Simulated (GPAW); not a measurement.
# A GW run on MoSe2 (P6_3/mmc) in GPAW, with inputs changed

A base run on MoSe2 (P6_3/mmc), then changed inputs.

Program: GPAW 26.7.0. Level of theory: PBE and many-body steps on it, plane waves. Results are calculated unless marked as measured.

The database entry behind the starting cell has ideal inner coordinates that were not refined, so it need not match the best structure at ambient conditions.

## (1) Set-up

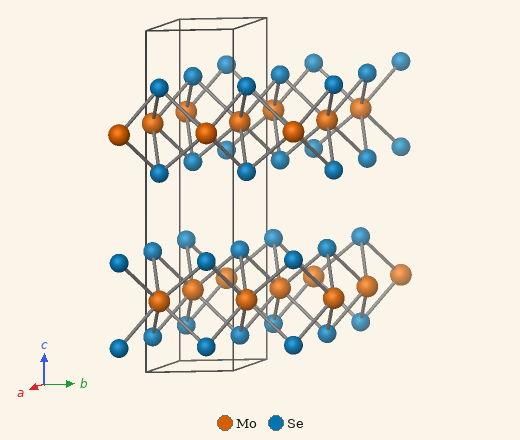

The starting structure, seen slightly off an axis (molybdenum orange, selenium blue). 3×3×1 cells are drawn.

Coordinates:

```xyz
6
Lattice="3.2880 0.0000 0.0000 -1.6440 2.8475 0.0000 0.0000 0.0000 12.9000" Properties=species:S:1:pos:R:3 pbc="T T T"
Mo    0.0000    1.8983    3.2250
Mo    1.6440    0.9492    9.6750
Se    0.0000    1.8983    8.0625
Se    1.6440    0.9492    1.6125
Se    0.0000    1.8983   11.2875
Se    1.6440    0.9492    4.8375
```

The cell and positions come from the Crystallography Open Database and are kept as given unless a step says otherwise.

## (2) Base

This step: GPAW 26.7.0; G0W0 on PBE, plane waves, PAW.

Now the one-shot GW correction: screening in the RPA, then the self-energy of the levels asked for.

run.py reads:

```python
import json
import numpy as np
from gpaw.mpi import world
from gpaw.response.g0w0 import G0W0

gw = G0W0('full.gpw',
    filename='gw',
    kpts=[0, 4],
    bands=(24, 28),
    ecut=60,
    nbands=127,
    integrate_gamma='WS',
    ppa=True)
gw.calculate()
res = {mode: {k: v for k, v in r.items() if k != 'sigma_eskwn'}
       for mode, r in gw.all_results.items()}

if world.rank == 0:
    with open('result.json', 'w') as f:
        json.dump(res, f, default=lambda x: x.tolist())
```

Started as:

```bash
> mpirun -n 4 gpaw python run.py
```

Numbers of over 12 decimals in the logs are rounded to 6 here.

What it wrote:

```text
Using integrator: PointIntegrator
FrequencyGridDescriptor(from 0.000+0.000j to 0.000+27.211j eV, 2 points)
Nonperiodic BCs:  [False False False]
Using integrator: PointIntegrator
FrequencyGridDescriptor(from 0.000+0.000j to 0.000+27.211j eV, 2 points)
Nonperiodic BCs:  [False False False]
  ___  _ _ _
 |   || | | |
 | | || | | |
 |__ ||_____|
 |___|

BZ k-points: Symmetries present (total): 12

  [... matrices ...]
36 k-points: 6 x 6 x 1 Monkhorst-Pack grid + [1/12,1/12,0.000000]
7 k-points in the irreducible part of the Brillouin zone
       k-points in crystal coordinates                weights
   0:     0.00000000    0.00000000    0.00000000          1/36
   1:     0.16666667    0.00000000    0.00000000          6/36
   2:     0.33333333   -0.16666667    0.00000000          6/36
   3:     0.33333333    0.00000000    0.00000000          6/36
   4:     0.33333333    0.33333333    0.00000000          2/36
   5:     0.50000000    0.33333333    0.00000000         12/36
   6:     0.50000000    0.50000000    0.00000000          3/36

Distributing spins, k-points and bands (1 x 2 x 4) over 4 processes
Number of blocks: 1

Quasi particle states:
k-points (IBZ indices): [0, 4]
Band range: (24, 28)
  [... matrices ...]
Computational parameters:
Plane wave cut-off: 60 eV
Number of bands: 127
Coulomb cutoff: None
Broadening: 0.1 eV

fxc modes: GW
Kernel: RPA
Using Godby-Needs plasmon-pole approximation:
  Fitting energy: i*E0, E0 = 1.000 Hartree
Summing all q:

Calculating screened Coulomb potential
No Coulomb truncation
FrequencyGridDescriptor(from 0.000+0.000j to 0.000+27.211j eV, 2 points)
Removing empty qpoint cache files...

Calculating chi0 body with:
    Ground state adapter containing:
    Number of spins: 1
    Number of kpoints: 36
    Number of irreducible kpoints: 7
    Number of completely occupied states: 26
    Number of partially occupied states: 26
    Occupied states memory: 8.2265625 M / cpu

    Linear response parametrization:
    q_c: [1.3877787807814457e-17, 1.3877787807814457e-17, 0.0]
    Number of frequency points: 2
    Planewave cutoff: 60.0
    Number of bands: 127
    Number of planewaves: 125
    Broadening (eta): 1e-06
    comm.size: 4
    kncomm.size: 4
    blockcomm.size: 1

    Memory estimate of potentially large arrays:
        chi0_wGG: 0.476837 M / cpu
Integrating chi0 body.

Symmetries of q_c:
    Direct symmetries (Uq -> q): 12
    Indirect symmetries (TUq -> q): 0
In total 12 allowed symmetries.

  [... matrices ...]
7 groups of equivalent kpoints. 80.555556% reduction.

Integral kind: response function
Integrating chi0 head and wings.

Symmetries of q_c:
    Direct symmetries (Uq -> q): 12
    Indirect symmetries (TUq -> q): 0
In total 12 allowed symmetries.

  [... matrices ...]
7 groups of equivalent kpoints. 80.555556% reduction.

Integral kind: response function wings

Calculating chi0 body with:
    Ground state adapter containing:
    Number of spins: 1
    Number of kpoints: 36
    Number of irreducible kpoints: 7
    Number of completely occupied states: 26
    Number of partially occupied states: 26
[... the further q-points ...]

Results:
f:      Occupation numbers
eps:     KS-eigenvalues [eV]
vxc:     KS vxc [eV]
exx:     Exact exchange [eV]
sigma:   Self-energies [eV]
dsigma:  Self-energy derivatives
Z:       Renormalization factors
qp:      QP-energies [eV]

k-point 0 (0): (0.000, 0.000, 0.000)                GW
band       f     eps     vxc     exx   sigma  dsigma       Z      qp
                                                                   GW
  24   1.000   7.571 -15.830 -17.943   2.167  -0.253   0.798   7.614
  25   1.000   8.447 -19.227 -19.626   1.239  -0.275   0.784   9.105
  26   0.000  10.848 -18.266 -13.870  -3.138  -0.262   0.792  11.845
  27   0.000  10.848 -18.266 -13.870  -3.138  -0.262   0.792  11.845

k-point 1 (4): (0.333, 0.333, 0.000)                GW
band       f     eps     vxc     exx   sigma  dsigma       Z      qp
                                                                   GW
  24   1.000   7.784 -18.453 -18.791   1.137  -0.279   0.782   8.409
  25   1.000   7.955 -19.052 -19.298   1.126  -0.280   0.781   8.643
  26   0.000   9.315 -20.344 -16.059  -2.745  -0.283   0.779  10.515
  27   0.000   9.315 -20.344 -16.059  -2.745  -0.283   0.779  10.515
```

Run time: 51 s. Hardware: 4 MPI ranks of Arm Neoverse V1, shared host; peak memory 1.7 GiB; 3.4 min of CPU time.

Numbers from this step:

| Property | Result |
| --- | --- |
| G0W0 gap on the points computed | 1.410 eV |
| least direct G0W0 gap on the computed points | 1.872 eV |
| Z at the valence top | 0.7844 |
| Z at the conduction bottom | 0.7791 |
| starting gap on the mesh | 0.8685 eV |
| k of the valence top | 0, 0, 0 |
| k of the conduction bottom | 0.3333, 0.3333, 0 |

The gap on the mesh goes from 0.87 eV to 1.41 eV, a correction of +0.54 eV.

## (3) Fit frequency of the plasmon pole

Edit run.py of step 2 so:

```diff
@@ -9,6 +9,7 @@
     bands=(24, 28),
-    ecut=60,
-    nbands=127,
+    ecut=80,
+    nbands=196,
     integrate_gamma='WS',
-    ppa=True)
+    ppa=True,
+    E0=50.0)
 gw.calculate()
```

Started as:

```bash
> mpirun -n 4 gpaw python run.py
```

What it wrote:

```text
Using integrator: PointIntegrator
FrequencyGridDescriptor(from 0.000+0.000j to 0.000+50.000j eV, 2 points)
Nonperiodic BCs:  [False False False]
Using integrator: PointIntegrator
FrequencyGridDescriptor(from 0.000+0.000j to 0.000+50.000j eV, 2 points)
Nonperiodic BCs:  [False False False]
  ___  _ _ _
 |   || | | |
 | | || | | |
 |__ ||_____|
 |___|

BZ k-points: Symmetries present (total): 12

  [... matrices ...]
36 k-points: 6 x 6 x 1 Monkhorst-Pack grid + [1/12,1/12,0.000000]
7 k-points in the irreducible part of the Brillouin zone
       k-points in crystal coordinates                weights
   0:     0.00000000    0.00000000    0.00000000          1/36
   1:     0.16666667    0.00000000    0.00000000          6/36
   2:     0.33333333   -0.16666667    0.00000000          6/36
   3:     0.33333333    0.00000000    0.00000000          6/36
   4:     0.33333333    0.33333333    0.00000000          2/36
   5:     0.50000000    0.33333333    0.00000000         12/36
   6:     0.50000000    0.50000000    0.00000000          3/36

Distributing spins, k-points and bands (1 x 2 x 4) over 4 processes
Number of blocks: 1

Quasi particle states:
k-points (IBZ indices): [0, 4]
Band range: (24, 28)
  [... matrices ...]
Computational parameters:
Plane wave cut-off: 80 eV
Number of bands: 196
Coulomb cutoff: None
Broadening: 0.1 eV

fxc modes: GW
Kernel: RPA
Using Godby-Needs plasmon-pole approximation:
  Fitting energy: i*E0, E0 = 1.837 Hartree
Summing all q:

Calculating screened Coulomb potential
No Coulomb truncation
FrequencyGridDescriptor(from 0.000+0.000j to 0.000+50.000j eV, 2 points)
Removing empty qpoint cache files...

Calculating chi0 body with:
    Ground state adapter containing:
    Number of spins: 1
    Number of kpoints: 36
    Number of irreducible kpoints: 7
[...]
q_c: [1.3877787807814457e-17, 1.3877787807814457e-17, 0.0]
    Number of frequency points: 2
    Planewave cutoff: 80.0
    Number of bands: 196
    Number of planewaves: 217
    Broadening (eta): 1e-06
    comm.size: 4
    kncomm.size: 4
    blockcomm.size: 1

    Memory estimate of potentially large arrays:
        chi0_wGG: 1.437042 M / cpu
Integrating chi0 body.

Symmetries of q_c:
    Direct symmetries (Uq -> q): 12
    Indirect symmetries (TUq -> q): 0
In total 12 allowed symmetries.

  [... matrices ...]
7 groups of equivalent kpoints. 80.555556% reduction.

Integral kind: response function
Integrating chi0 head and wings.

Symmetries of q_c:
    Direct symmetries (Uq -> q): 12
    Indirect symmetries (TUq -> q): 0
In total 12 allowed symmetries.

  [... matrices ...]
7 groups of equivalent kpoints. 80.555556% reduction.

Integral kind: response function wings

Calculating chi0 body with:
    Ground state adapter containing:
    Number of spins: 1
    Number of kpoints: 36
    Number of irreducible kpoints: 7
    Number of completely occupied states: 26
    Number of partially occupied states: 26
[... the further q-points ...]

Results:
f:      Occupation numbers
eps:     KS-eigenvalues [eV]
vxc:     KS vxc [eV]
exx:     Exact exchange [eV]
sigma:   Self-energies [eV]
dsigma:  Self-energy derivatives
Z:       Renormalization factors
qp:      QP-energies [eV]

k-point 0 (0): (0.000, 0.000, 0.000)                GW
band       f     eps     vxc     exx   sigma  dsigma       Z      qp
                                                                   GW
  24   1.000   7.571 -15.830 -17.943   1.845  -0.242   0.805   7.355
  25   1.000   8.447 -19.227 -19.626   0.977  -0.259   0.794   8.905
  26   0.000  10.848 -18.266 -13.870  -3.418  -0.247   0.802  11.632
[...]
k-point 1 (4): (0.333, 0.333, 0.000)                GW
band       f     eps     vxc     exx   sigma  dsigma       Z      qp
                                                                   GW
[...]
26   0.000   9.315 -20.344 -16.059  -2.974  -0.265   0.790  10.352
  27   0.000   9.315 -20.344 -16.059  -2.974  -0.265   0.790  10.352
```

Elapsed: 90 s, on 4 MPI ranks; peak memory 1.8 GiB.

This step gave:

```yaml
g0w0_gap_on_the_points_computed: 1.446 eV
least_direct_g0w0_gap_on_the_computed_points: 1.900 eV
z_at_the_valence_top: 0.7940
z_at_the_conduction_bottom: 0.7905
starting_gap_on_the_mesh: 0.8685 eV
k_of_the_valence_top: 0, 0, 0
k_of_the_conduction_bottom: 0.3333, 0.3333, 0
```

Against G0W0 in GPAW (6×6×1 mesh, 127 bands, screening to 60 eV, Godby-Needs plasmon pole), the gap moves by +0.037 eV.

## (4) No empty band in the sums

Edit run.py of step 3 so:

```diff
@@ -10,6 +10,5 @@
     ecut=80,
-    nbands=196,
+    nbands=26,
     integrate_gamma='WS',
-    ppa=True,
-    E0=50.0)
+    ppa=True)
 gw.calculate()
```

Started as:

```bash
> mpirun -n 4 gpaw python run.py
```

What it wrote:

```text
Using integrator: PointIntegrator
FrequencyGridDescriptor(from 0.000+0.000j to 0.000+27.211j eV, 2 points)
Nonperiodic BCs:  [False False False]
Using integrator: PointIntegrator
FrequencyGridDescriptor(from 0.000+0.000j to 0.000+27.211j eV, 2 points)
Nonperiodic BCs:  [False False False]
  ___  _ _ _
 |   || | | |
 | | || | | |
 |__ ||_____|
 |___|

BZ k-points: Symmetries present (total): 12

  [... matrices ...]
36 k-points: 6 x 6 x 1 Monkhorst-Pack grid + [1/12,1/12,0.000000]
7 k-points in the irreducible part of the Brillouin zone
       k-points in crystal coordinates                weights
   0:     0.00000000    0.00000000    0.00000000          1/36
   1:     0.16666667    0.00000000    0.00000000          6/36
   2:     0.33333333   -0.16666667    0.00000000          6/36
   3:     0.33333333    0.00000000    0.00000000          6/36
   4:     0.33333333    0.33333333    0.00000000          2/36
   5:     0.50000000    0.33333333    0.00000000         12/36
   6:     0.50000000    0.50000000    0.00000000          3/36

Distributing spins, k-points and bands (1 x 2 x 4) over 4 processes
Number of blocks: 1

Quasi particle states:
k-points (IBZ indices): [0, 4]
Band range: (24, 28)
  [... matrices ...]
Computational parameters:
Plane wave cut-off: 80 eV
Number of bands: 26
Coulomb cutoff: None
Broadening: 0.1 eV

fxc modes: GW
Kernel: RPA
Using Godby-Needs plasmon-pole approximation:
  Fitting energy: i*E0, E0 = 1.000 Hartree
Summing all q:

Calculating screened Coulomb potential
No Coulomb truncation
FrequencyGridDescriptor(from 0.000+0.000j to 0.000+27.211j eV, 2 points)
Removing empty qpoint cache files...

Calculating chi0 body with:
    Ground state adapter containing:
    Number of spins: 1
    Number of kpoints: 36
    Number of irreducible kpoints: 7
[...]
q_c: [1.3877787807814457e-17, 1.3877787807814457e-17, 0.0]
    Number of frequency points: 2
    Planewave cutoff: 80.0
    Number of bands: 26
    Number of planewaves: 217
    Broadening (eta): 1e-06
    comm.size: 4
    kncomm.size: 4
    blockcomm.size: 1

    Memory estimate of potentially large arrays:
        chi0_wGG: 1.437042 M / cpu
Integrating chi0 body.

Symmetries of q_c:
    Direct symmetries (Uq -> q): 12
    Indirect symmetries (TUq -> q): 0
In total 12 allowed symmetries.

  [... matrices ...]
7 groups of equivalent kpoints. 80.555556% reduction.

Integral kind: response function
Integrating chi0 head and wings.

Symmetries of q_c:
    Direct symmetries (Uq -> q): 12
    Indirect symmetries (TUq -> q): 0
In total 12 allowed symmetries.

  [... matrices ...]
7 groups of equivalent kpoints. 80.555556% reduction.

Integral kind: response function wings

Calculating chi0 body with:
    Ground state adapter containing:
    Number of spins: 1
    Number of kpoints: 36
    Number of irreducible kpoints: 7
    Number of completely occupied states: 26
    Number of partially occupied states: 26
[... the further q-points ...]

Results:
f:      Occupation numbers
eps:     KS-eigenvalues [eV]
vxc:     KS vxc [eV]
exx:     Exact exchange [eV]
sigma:   Self-energies [eV]
dsigma:  Self-energy derivatives
Z:       Renormalization factors
qp:      QP-energies [eV]

k-point 0 (0): (0.000, 0.000, 0.000)                GW
band       f     eps     vxc     exx   sigma  dsigma       Z      qp
                                                                   GW
  24   1.000   7.571 -15.830 -17.943     nan     nan     nan     nan
  25   1.000   8.447 -19.227 -19.626     nan     nan     nan     nan
  26   0.000  10.848 -18.266 -13.870     nan     nan     nan     nan
[...]
k-point 1 (4): (0.333, 0.333, 0.000)                GW
band       f     eps     vxc     exx   sigma  dsigma       Z      qp
                                                                   GW
[...]
26   0.000   9.315 -20.344 -16.059     nan     nan     nan     nan
  27   0.000   9.315 -20.344 -16.059     nan     nan     nan     nan
```

Elapsed: 14 s, on 4 MPI ranks; peak memory 1.7 GiB.

The run ended normally, though the input holds a fault or crude settings.

The fault put into this input: no empty band in the sums.

## (5) Side by side

Times are wall times on 4 MPI ranks of Arm Neoverse V1, shared host, good to a factor of about two.

```tsv
run	mesh	bands	screening cutoff (eV)	DFT gap (eV)	gap on the mesh (eV)	direct (eV)	time
base	6×6×1	127	60	0.869	1.410	1.872	51 s
fit frequency of the plasmon pole	6×6×1	196	80	0.869	1.446	1.900	90 s
```

## (6) Outcome

* base: 1.410 eV
* fit frequency of the plasmon pole: 1.446 eV
* known limits: not at the basis limit; no spin-orbit coupling; coarse k mesh

What this shows: Fit frequency of the plasmon pole: +0.037 eV against base (keys changed: ecut_chi, nbands and E0; the shift is their joint effect). Bands and cutoff are finite, so the gap is not at the basis limit. The miss can reach some tenths of an eV and take either sign; the mesh is an error of its own. These stock PAW sets were not made for GW; the filled d or f shell of Se lies in the frozen core, which bears on start and correction. In the G0W0 runs levels were corrected at 2 k points alone, so a gap called «on the mesh» is the least over those, and an edge elsewhere would be missed. The 6×6×1 mesh is coarse for this cell, which bears on the long-range parts of exchange and screening. The many-body steps are scalar-relativistic: spin-orbit coupling is not in them.

[Paths, hosts, dates, memory and timing lines, banners, echoed tables and standing remarks are left out of the program output.]

[Logs are printed without paths, hosts, clocks, repeated set-up lines and the standing remarks that a program may print on its own settings, such as how far it seeks lower states.]

[Runs of the session that timed out or met a known fault of the program may be left out.]

[Hosts, paths, dates, database ids (printed as entryN), source tags and the programs' standing remarks are cut or masked in the printed files.]
